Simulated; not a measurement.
# How the atoms sit in CoH

CoH, cubic, space group Fm3̄m (No. 225), with a = 3.702 Å. Cell and atoms were relaxed with PBE.

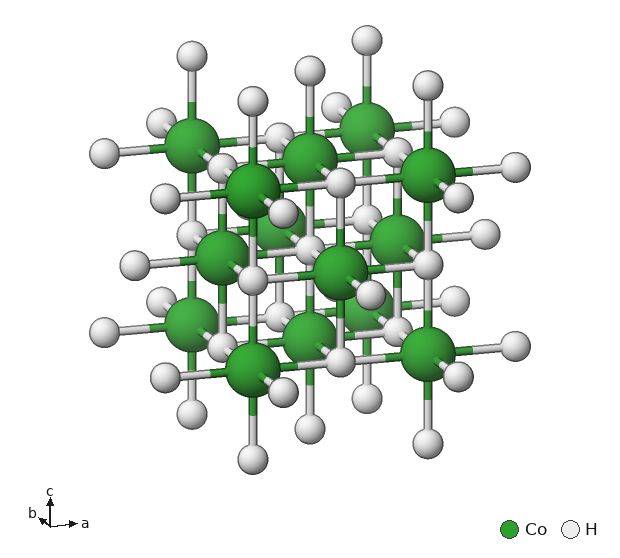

Atoms beyond the cell are drawn where they complete the neighbours of those inside.

## Questions

1. How many H atoms surround each Co, and how are they arranged?
2. And seen from H: to which atoms is it bound?
3. Which formula do these two numbers give?

## Answers

1. Six H, at the corners of a regular octahedron, 1.85 Å away.
2. To six Co.
3. Each Co has 6 bonds to H and each H has 6 to Co, so there is 6/6 = 1 H for each Co: CoH.

The structure is taken as given: this run doesn't tell whether it is the form that the compound takes at room conditions.

Measured cost: 18 s on 1 thread of Arm Neoverse V2, shared host (cell relaxation, PBE, spin-polarised, CoH, 2 atoms, k-mesh 18×18×18, cutoff 420 eV).
